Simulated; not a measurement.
## Hf (P6_3/mmc, 2 atoms in the cell): pressure against volume, fitted and tested on a withheld row

System: Hf (P6_3/mmc, 2 atoms in the cell), 2 Hf in the cell. From the study “Hf (P6_3/mmc, 2 atoms in the cell): zone-centre modes under pressure”.

Method: DFT PBEsol, scalar-relativistic, plane waves, PAW; PAW set soft_1. Settings shared by all rows: cutoff 420 eV, 15×15×8 k-mesh. Spin-orbit coupling is left out, which can matter for the heavy elements here. The PAW files were made for PBE; the program adapts parts of them to the functional of the run, but their partial waves stay those of PBE, an approximation that was not tested in this session. Only the zone centre was solved, so an instability at another wavevector cannot show here.

Each row is one cell with its response, relaxed at fixed volume as far as symmetry leaves anything free; energies are extrapolated to zero smearing, and E0 is that at rest; shape and atoms are relaxed in each cell where symmetry leaves them free; all runs use 15×15×8 k points and Methfessel-Paxton smearing of 0.2 eV.

Computed values, one withheld:

```
volume (Å³/atom)  pressure (GPa)
          19.445           14.31
          19.877           10.92
          20.309            7.82
          20.741            4.98
          21.173            2.38
          21.389            1.16
          21.605            0.00
          22.037           -2.18
          22.469           -4.18
          22.902               ?
```

Q: What pressure should the row at volume = 22.902 Å³/atom hold? Fit a suitable law to the other rows.

**Law.** The bulk modulus is B = −dP/d ln V, and it changes with volume, so the pressure is fitted as a parabola in u = ln(V/21.389). In symbols, P = c0 + c1 u + c2 u², with pressure in GPa.

**Fit.** Least squares on 9 rows gives c0 = 1.1543, c1 = -118.189 and c2 = 206.992.

```
volume (Å³/atom)          u  computed     fit  computed − fit
          19.445  -0.095287     14.31  14.296           0.014
          19.877  -0.073313     10.92  10.932          -0.012
          20.309  -0.051813      7.82   7.834          -0.014
          20.741  -0.030764      4.98   4.986          -0.006
          21.173   -0.01015      2.38   2.375           0.005
          21.389          0      1.16   1.154           0.006
          21.605   0.010048      0.00  -0.012           0.012
          22.037   0.029846     -2.18  -2.189           0.009
          22.469    0.04926     -4.18  -4.165          -0.015
```

At V = 21.389, where u = 0, the slope gives B = −dP/d ln V = 118 GPa. The fit crosses zero pressure at u = 0.00994, V = 21.6 Å³/atom.

**Prediction.** At volume = 22.902 Å³/atom, u = 0.068347, so the law predicts -5.957 GPa. The computed value is -6.01 GPa, 0.053 below the prediction (0.9 % of it). The row lies beyond the fitted rows, so this is an extrapolation. The miss is 4.9 times the rms residual of the fit, 0.011.

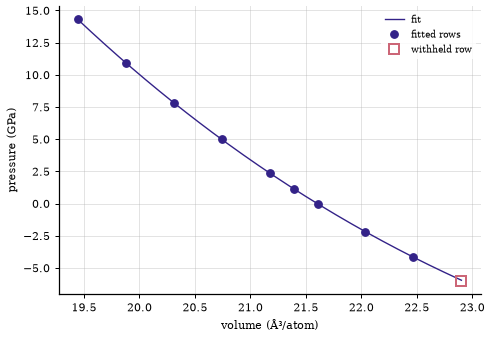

The rows, the fitted law and the withheld row.

Wall times in the study that this comes from, which may hold more runs than are used here (PBEsol, Hf, 2 atoms, k-mesh 15×15×8, cutoff 420 eV), all on 4 threads of Intel Xeon Platinum 8488C (Sapphire Rapids), shared host:

| run | runs | wall time |
| --- | --- | --- |
| cell relaxation | 11 | 6.8 to 12 s each |
| DFPT phonons | 10 | 26 to 36 s each |

[Logs are printed without paths, hosts, clocks, repeated set-up lines and the standing remarks that a program may print on its own settings, such as how far it seeks lower states.]

[Hosts, paths, dates, database ids (printed as entryN), source tags and the programs' standing remarks are cut or masked in the printed files.]
